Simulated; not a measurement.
**MnTlCl3: orbital moments and g values**

Aim: the g tensor that the resonance of MnTlCl3 should show and the anisotropy of its spins, with the hyperfine coupling at the magnetic ion.

Calculated with an electronic-structure code; DFT, PBE+U, plane-wave PAW, PAW set soft_2, collinear spin, scalar-relativistic.

## (1) Starting point

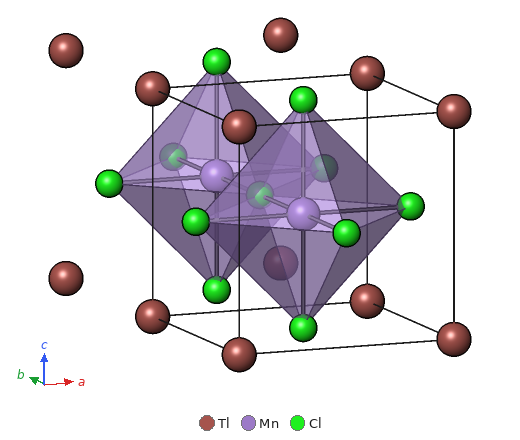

Start, viewed slightly off an axis; thallium brown, manganese light purple, chlorine green. 1×2×1 cells are drawn. Some periodic images of atoms are drawn too.

The structure is a relaxed one from the Materials Project, so its cell can be off by a few per cent.

The primitive cell that is run holds one Mn ion, whose images are parallel to it.

## (2) Ground state and spin-orbit pass

One collinear run gives the spin density, also at the nuclei; a second pass then couples the two spin channels by spin-orbit coupling for several directions of the moment, which gives orbital moments and direction energies. U = 4 eV on Mn is meant to offset the tendency of semilocal functionals to spread the spin.

The input, input.yaml:

```yaml
crystal:
  lattice:
    - [5.069273, 0.0, 0.0]
    - [0.0, 5.069273, 0.0]
    - [0.0, 0.0, 5.069273]
  atoms:
    - { symbol: Tl, position: [0.0, 0.0, 0.0] }
    - { symbol: Mn, position: [0.5, 0.5, 0.5], spin: 5.0 }
    - { symbol: Cl, position: [0.5, 0.0, 0.5] }
    - { symbol: Cl, position: [0.5, 0.5, 0.0] }
    - { symbol: Cl, position: [0.0, 0.5, 0.5] }
magnetization:
  spin_polarized: true
kpoints:
  mp_grid: { grid: [4, 4, 4] }
scf:
  lower_state_search: "off"
  occupations: { method: fermi_dirac, width: 0.01 }
hamiltonian:
  xc: pbe
  hubbard: [{ species: Mn, l: d, u_eff: 4 }]
output:
  efg:
    contact_densities: true
    quadrupole_moments_barn: { Mn: 0.33, Cl: -0.08112 }
  forces: true
  eigenstates:
    nscf_kmesh: { grid: [4, 4, 4] }
    top_band: c66
    magnetocrystalline_anisotropy:
      directions:
# [... lines on directions and stored grids left out ...]
```

Launch:

```console
dft run input.yaml --threads 2 --pin off --max-ram 5120MiB --backend cpu --events-out ev --progress --plain --runs-dir out
```

Numbers of over 12 decimals in the logs are rounded to 6 here.

The log of the run:

```text
[...]
Tl: output.efg is read without spin–orbit coupling, which moves field gradients at and beside such atoms by some per cent and up to a factor of two; PAW files take it under magnetization.noncollinear and magnetization.spin_orbit
Engine: dft, aarch64-unknown-linux-gnu
Pseudopotentials: kind: paw
Pseudopotential: Tl, paw, valence charge 13, recommended cutoff 420 eV (normal), Tl.paw
Pseudopotential: Mn, paw, valence charge 15, recommended cutoff 420 eV (normal), Mn.paw
Pseudopotential: Cl, paw, valence charge 7, recommended cutoff 420 eV (normal), Cl.paw
Functional definition: PBE
  parameter kappa = 0.804
  parameter beta = 0.066725
  exchange = pbe_x(kappa = kappa, mu = beta*pi^2/3)
  correlation = pbe_c(beta = beta)
Crystal: 5 atoms, lattice volume = 130.268 Å³
Basis set: ecut = 420 eV, 2517 PW (Γ), exchange–correlation on 72×72×72 points (8 copies of the dense FFT grid, shifted against one another)
Bands: 33, of which v1, the nominal top of the filled ones, is band 25 counted from 1 (24 counted from 0)
Symmetry: 48 space group operations
Space group: Pm-3m (ITA 221), of the structure as read, at distance tolerance 5.1e-5 Å
Magnetic group: BNS 221.92 (UNI 1594), of the structure as read, at distance tolerance 5.1e-5 Å
k-points: 10 of 64
Non-local potential: Tl, projectors of the file, l = 0: 2, l = 1: 2, l = 2: 2, l = 3: 1
Non-local potential: Mn, projectors of the file, l = 0: 3, l = 1: 2, l = 2: 3, l = 3: 1
Non-local potential: Cl, projectors of the file, l = 0: 2, l = 1: 2, l = 2: 2
PAW form: soft (Blöchl's): semilocal exchange-correlation on the pseudo side does not see the compensation charge
PAW one-centre angular grid: Tl, 590 points (default); XC on 64 Gauss nodes
PAW one-centre angular grid: Mn, 590 points (default); XC on 64 Gauss nodes
PAW one-centre angular grid: Cl, 110 points (default); XC on 64 Gauss nodes
Initial density: superposition of atomic densities (chi_scale 0.1, normalization cell, long waves kept (reshape's long-wave potential 0.03 eV rms))
Starting moments: Σ|m| = 5 μB on 1 of 5 sites
Initial wavefunctions: pseudopotential atomic-orbital guess
Functional: x = pbe(κ = 0.804, μ = 0.219515), c = pbe(β = 0.066725)
SCF iter   1: F=—  HF=-18589.210433 eV  |F-HF|=—  |Δ(HF+E_count)|=         —  Δρ=5.13e-2 (↑4.65e-2 ↓5.13e-2)  dr2=1.32e1  dr2_m=7.20e-2  M=5.000 μB ∫|m|=5.000 μB  β_m=0.30  ethr=3.10e-3  ⟨swp⟩=7.0  Hψ=2717  notcnv=0
preconditioner: auto → Resta (q_TF=auto, 2.318 Å⁻¹)  ε∞=4.4  [insulator: Δε(μ)=0.364 eV  Ē_g=11.311 eV  σ=0.010 eV  W_gap=1.00  n_scr=26 (ndim 8)  ℏωp=20.8 eV  f_vac=0.008  D(μ)=0.00/eV (n_scr^D=0)  ε∞_Penn≈4.4]
spin=Collinear: Resta preconditioning applied to the charge; magnetization (m = ρ↑ − ρ↓) channel mixes plain (no charge-response kernel on spin).
SCF iter   2: F=—  HF=-18586.572745 eV  |F-HF|=—  |Δ(HF+E_count)|=    2.64e0  Δρ=1.48e-2 (↑1.48e-2 ↓1.21e-2)  dr2=1.29e0  dr2_m=8.35e-3  M=5.000 μB ∫|m|=5.000 μB  β_m=0.30  ethr=3.10e-3  ⟨swp⟩=3.2  Hψ=1564  notcnv=0  defer=46
SCF iter   3: F=—  HF=-18586.215900 eV  |F-HF|=—  |Δ(HF+E_count)|=   3.57e-1  Δρ=6.64e-3 (↑6.64e-3 ↓6.13e-3)  dr2=2.97e-1  dr2_m=1.84e-3  M=5.000 μB ∫|m|=5.000 μB  β_m=0.30  ethr=2.63e-3  ⟨swp⟩=3.2  Hψ=1172  notcnv=0  defer=46
Mixer restart at iter 3: flushing history
spin-set hold released at iteration 3 (the charge has settled, or the pull on large starting moments outlasts its swing): the magnetisation degrees of freedom join the quasi-Newton model from the next iteration; the mixer history was flushed
SCF iter   4: F=—  HF=-18586.160992 eV  |F-HF|=—  |Δ(HF+E_count)|=   5.49e-2  Δρ=4.68e-3 (↑4.68e-3 ↓4.45e-3)  dr2=1.48e-1  dr2_m=9.57e-4  M=5.000 μB ∫|m|=5.000 μB  β_m=0.64  ethr=6.05e-4  ⟨swp⟩=2.0  Hψ=936  notcnv=0  defer=46
SCF iter   5: F=—  HF=-18586.128120 eV  |F-HF|=—  |Δ(HF+E_count)|=   3.29e-2  Δρ=1.01e-3 (↑9.87e-4 ↓1.01e-3)  dr2=6.33e-3  dr2_m=5.52e-5  M=5.000 μB ∫|m|=5.000 μB  β_m=0.82  ethr=3.01e-4  ⟨swp⟩=3.0  Hψ=1198  notcnv=0  defer=46
SCF iter   6: F=—  HF=-18586.129563 eV  |F-HF|=—  |Δ(HF+E_count)|=   1.44e-3  Δρ=5.21e-4 (↑5.21e-4 ↓2.91e-4)  dr2=8.28e-4  dr2_m=2.80e-5  M=5.000 μB ∫|m|=5.000 μB  β_m=0.79  ethr=1.29e-5  ⟨swp⟩=3.2  Hψ=1348  notcnv=0  defer=46
SCF iter   7: F=—  HF=-18586.129607 eV  |F-HF|=—  |Δ(HF+E_count)|=   4.35e-5  Δρ=3.10e-4 (↑3.10e-4 ↓1.30e-4)  dr2=1.29e-4  dr2_m=1.40e-5  M=5.000 μB ∫|m|=5.000 μB  β_m=0.74  ethr=1.69e-6  ⟨swp⟩=2.5  Hψ=1285  notcnv=0  defer=46
SCF iter   8: F=—  HF=-18586.129643 eV  |F-HF|=—  |Δ(HF+E_count)|=   3.59e-5  Δρ=7.51e-5 (↑7.51e-5 ↓5.31e-5)  dr2=1.65e-5  dr2_m=4.05e-7  M=5.000 μB ∫|m|=5.000 μB  β_m=0.87  ethr=2.62e-7  ⟨swp⟩=2.0  Hψ=1165  notcnv=0  defer=46
SCF iter   9: F=—  HF=-18586.129665 eV  |F-HF|=—  |Δ(HF+E_count)|=   2.21e-5  Δρ=1.11e-5 (↑1.11e-5 ↓9.37e-6)  dr2=5.51e-7  dr2_m=1.72e-8  M=5.000 μB ∫|m|=5.000 μB  β_m=0.94  ethr=3.37e-8  ⟨swp⟩=2.1  Hψ=952  notcnv=0  defer=46
SCF iter  10: F=-18586.129666 eV  HF=-18586.129666 eV  |F-HF|=8.66e-8  |Δ(HF+E_count)|=   1.34e-6  Δρ=4.61e-6 (↑4.61e-6 ↓3.01e-6)  dr2=7.03e-8  dr2_m=1.99e-9  M=5.000 μB ∫|m|=5.000 μB  ethr=2.04e-10  ⟨swp⟩=14.2  Hψ=4580  notcnv=0
SCF 1 converged in 10 iterations: F = -18586.129666 eV  dr2 = 7.03e-8
  greatest PAW one-centre occupation: 1.003 electrons in one spin orbital (limit 2), on the Mn atom at site 1 (counted from 0), in its partial waves of l = 1
NSCF: frozen V_eff on 10 k-points
Magnetocrystalline anisotropy: 0 of 10 k-points coupled
Magnetocrystalline anisotropy: 10 of 10 k-points coupled
WARN: output.eigenstates.magnetocrystalline_anisotropy: its error can be most of it. The directions' energies differ by 1.89e-8 eV, and taking the induced magnetisation to first order in the spin–orbit coupling leaves an estimated error of 1.33e-7 eV. Compare self-consistent runs with magnetization.spin_orbit
SCF converged after 10 iterations
Magnetization: 5.0000 μB (27.0000 up, 22.0000 down)
Absolute magnetization: 5.0005 μB (∫|ρ↑−ρ↓|, with the PAW one-centre terms)
Spin contamination: 0.0087 ħ² per cell (⟨S²⟩ above its minimum at these occupations)
Per-site moments (μB) at R_I (Å): [(0.00140194, 1.478613), (4.501572, 1.04553755625), (0.038999, 1.04553755625), (0.038999, 1.04553755625), (0.038999, 1.04553755625)]
Free energy (F): -18586.129666 eV
Harris-Foulkes:  -18586.129666 eV  (|F-HF|=8.66e-8)
Internal energy: -18586.129666 eV  (E = F + TS)
E sigma→0 (E₀):  -18586.129666 eV
Fermi energy:    5.852177 eV
[...]
--- Forces (eV/Å), atoms counted from 1 ---
  atom   1  Tl    -0.00000000    -0.00000000    -0.00000000
  atom   2  Mn     0.00000000    -0.00000000    -0.00000000
  atom   3  Cl    -0.00000000    -0.00000000    -0.00000000
  atom   4  Cl     0.00000000     0.00000000     0.00000000
  atom   5  Cl     0.00000000     0.00000000    -0.00000000
  max |Σ_I F_I| component: 2.21e-28 eV/Å
--- PAW observables at the nuclei: V_zz in 10²¹ V/m², potentials from the cell's mean, atoms counted from 1 ---
  atom   1  Tl V_zz =    -0.000000   η = 0.0000   by run symmetry: forbidden
            electrostatic potential = -17127.693781 V   contact ρ = 15284079.120170 e/Å³   contact ρ_s (e/Å³): all electrons +0.099904, valence +0.099379
  atom   2  Mn V_zz =    -0.000000   η = 0.0000   by run symmetry: forbidden   C_q = -0.0000 MHz
            electrostatic potential = -3024.875791 V   contact ρ = 87779.225786 e/Å³   contact ρ_s (e/Å³): all electrons -3.128804, valence +6.549151
  atom   3  Cl V_zz =    +9.687635   η = 0.0000   by run symmetry: allowed   C_q = -19.0020 MHz
            electrostatic potential = -1775.752279 V   contact ρ = 24094.577652 e/Å³   contact ρ_s (e/Å³): all electrons +0.935224, valence +0.940285
  atom   4  Cl V_zz =    +9.687635   η = 0.0000   by run symmetry: allowed   C_q = -19.0020 MHz
            electrostatic potential = -1775.752279 V   contact ρ = 24094.577652 e/Å³   contact ρ_s (e/Å³): all electrons +0.935224, valence +0.940285
  atom   5  Cl V_zz =    +9.687635   η = 0.0000   by run symmetry: allowed   C_q = -19.0020 MHz
            electrostatic potential = -1775.752279 V   contact ρ = 24094.577652 e/Å³   contact ρ_s (e/Å³): all electrons +0.935224, valence +0.940285
--- Band table (eV; the first three rows and the last of 20) ---
[...]
Occupation matrices written to <dir>
```

Wall time 71 s (2 threads of Arm Neoverse V1, shared host); peak memory 0.54 GiB; 2.3 min of CPU time.

The cell carries 5.00 μB, S = 5/2 on each ion. Mn (atom 2) has 6 Cl at 2.53 Å round it and 4.50 μB in its sphere.

From the anisotropy table, summed over the spheres:

```csv
direction,energy (meV),orbital moment (μB),on atom 2 (μB)
[1 0 0],0.0000,0.0002,0.0005
[0 1 0],0.0000,0.0002,0.0005
[0 0 1],0.0000,0.0002,0.0005
[1 1 0],0.0000,0.0002,0.0005
[1 0 1],0.0000,0.0002,0.0005
[0 1 1],0.0000,0.0002,0.0005
[1 1 1],0.0000,0.0002,0.0005
```

With g(n) = 2.0023 + L(n)/S, L and S summed over the cell's ions (S = 5/2), fitted to a symmetric tensor and averaged over the point group, the principal values are:

g = 2.0024, isotropic.

The direction energies per ion, fitted to a tensor and divided by S(S − 1/2), give D = 0.

Contact couplings, A_iso = (4μ₀/3h) μB g_N μN ρ_s(0)/2S, with the ion's S:

```csv
atom,nucleus,atoms with this value,A_iso (MHz)
2,⁵⁵Mn,1,-102.4
3,³⁵Cl,3,12.1
1,²⁰⁵Tl,1,7.8
```

The ion's own value rests on core polarisation and comes out too small in this program at this level.

## (3) Cost against result

No level is known beforehand to be right for these quantities, so U, numerical settings and the datasets are varied.

Times are on 2 threads of Arm Neoverse V1, shared host.

```csv
run,mesh,time,moment (μB),g₁,g₂,g₃,D (MHz),A_iso ⁵⁵Mn (MHz),A_iso ³⁵Cl (MHz)
PBE+U Mn 4 eV,4×4×4,71 s,5.00,2.0024,2.0024,2.0024,0,-102.4,12.1
PBE,4×4×4,70 s,5.00,2.0036,2.0036,2.0036,0,-92.9,15.2
PBE+U Mn 2 eV,4×4×4,71 s,5.00,2.0029,2.0029,2.0029,0,-98.6,13.6
PBE+U Mn 6 eV,4×4×4,70 s,5.00,2.0020,2.0020,2.0020,0,-105.0,10.8
"PBE+U Mn 4 eV, 50 % more empty bands",4×4×4,71 s,5.00,2.0024,2.0024,2.0024,0,-102.4,12.1
"PBE+U Mn 4 eV, JTH datasets",4×4×4,96 s,5.00,2.0021,2.0021,2.0021,0,-99.8,12.2
```

## (4) A run with a fault

One setting is now spoilt on purpose, to see whether the program objects and how far the results move.

input.yaml: that of step 2 with these lines changed.

```diff
@@ -18,2 +18,3 @@
   occupations: { method: fermi_dirac, width: 0.01 }
+  max_iter: 5
 hamiltonian:
```

The log of the run:

```text
[...]
Tl: output.efg is read without spin–orbit coupling, which moves field gradients at and beside such atoms by some per cent and up to a factor of two; PAW files take it under magnetization.noncollinear and magnetization.spin_orbit
[... 10 set-up lines as in the run before ...]
Crystal: 5 atoms, lattice volume = 130.268 Å³
Basis set: ecut = 420 eV, 2517 PW (Γ), exchange–correlation on 72×72×72 points (8 copies of the dense FFT grid, shifted against one another)
Bands: 33, of which v1, the nominal top of the filled ones, is band 25 counted from 1 (24 counted from 0)
[... 1 set-up line as in the run before ...]
[...]
SCF iter   4: F=—  HF=-18586.161062 eV  |F-HF|=—  |Δ(HF+E_count)|=   5.50e-2  Δρ=4.68e-3 (↑4.68e-3 ↓4.45e-3)  dr2=1.47e-1  dr2_m=9.57e-4  M=5.000 μB ∫|m|=5.000 μB  β_m=0.65  ethr=6.04e-4  ⟨swp⟩=5.1  Hψ=3953  notcnv=0
SCF iter   5: F=—  HF=-18586.128180 eV  |F-HF|=—  |Δ(HF+E_count)|=   3.29e-2  Δρ=9.90e-4 (↑9.41e-4 ↓9.90e-4)  dr2=6.25e-3  dr2_m=4.60e-5  M=5.000 μB ∫|m|=5.000 μB  β_m=0.82  ethr=3.00e-4  ⟨swp⟩=5.8  Hψ=4243  notcnv=0
Occupation matrices written to <dir>
Error: did not converge after 5 iterations: dr2 = 6.25e-3 (threshold 1.00e-7), under the density mixer `msr1`, which `scf.mixing.algorithm: auto` chose by the deck's other keys (type `scf.mixing.algorithm: msr1` to keep it); raise `scf.max_iter`, which need not help a stalled SCF, or adjust the mixing (`scf.mixing`) or, under a smearing, its width (`scf.occupations.width`, in either direction: another width is another result); this SCF holds its density and magnetisation to the symmetry operations that it keeps, and cannot end on a state that breaks one of them: if the state sought breaks one, re-run with `crystal.symmetry.detect: [rest of the remark cut]
```

It took 5 s on 2 threads; peak memory 0.44 GiB.

The SCF did not converge, so its numbers describe nothing. The fault: the SCF is cut off. The fix: allow the SCF enough cycles.

## (5) Outcome

```json
{
  "spin": "S = 5/2 on Mn (as for Mn²⁺ high-spin d⁵), 6 Cl at 2.53 Å",
  "g": "2.0024 (isotropic)",
  "D": "0",
  "A_iso on Mn, atom 2": "-102.4 MHz (⁵⁵Mn)",
  "A_iso on Cl, atom 3": "12.1 MHz (³⁵Cl)",
  "A_iso on Tl, atom 1": "7.8 MHz (²⁰⁵Tl), unsettled: 6.2 to 19.4 over the runs"
}
```

**Reading.** As a paramagnet of local spins, MnTlCl3 has S = 5/2 on each ion and g = 2.0024 (isotropic), with D = 0 by symmetry (PBE+U Mn 4 eV); the run puts the contact coupling on Mn at -102 MHz. The shift from the free-electron value is small, as for a half-filled shell without orbital momentum. The mean g shift is +0.001 at U = 0 eV, +0.001 at U = 2 eV, +0.000 at U = 4 eV and -0.000 at U = 6 eV. The run with 50 % more empty bands moves g by less than 0.0001. Over the levels the principal g values move by up to 0.0016. Other datasets (JTH, at their own cutoff of 1800 eV) move it by 0.0003. Orbital moments are counted in the atomic spheres alone. The contact coupling of a d ion comes from core polarisation, which the runs underestimate, at times by more than half, by the functional and perhaps by the program's treatment of the core; the orbital part of the hyperfine coupling isn't included. Contact couplings are scalar-relativistic, without spin-orbit terms, which matters on the heavy nuclei. The parallel pattern is a device, not a claim about the crystal's order. In it the couplings also hold the fields sent by neighbouring ions, which cancel in part in other patterns, so they aren't those of a dilute ion.

[Logs are printed without paths, hosts, clocks, repeated set-up lines and the standing remarks that a program may print on its own settings, such as how far it seeks lower states.]

[Hosts, paths, dates, database ids (printed as entryN), source tags and the programs' standing remarks are cut or masked in the printed files.]

[A later check with an all-electron program, on Mn²⁺ in one crystal, gave about the same coupling, so for Mn the shortfall against experiment is probably not the program's treatment of the core; other ions were not checked so.]
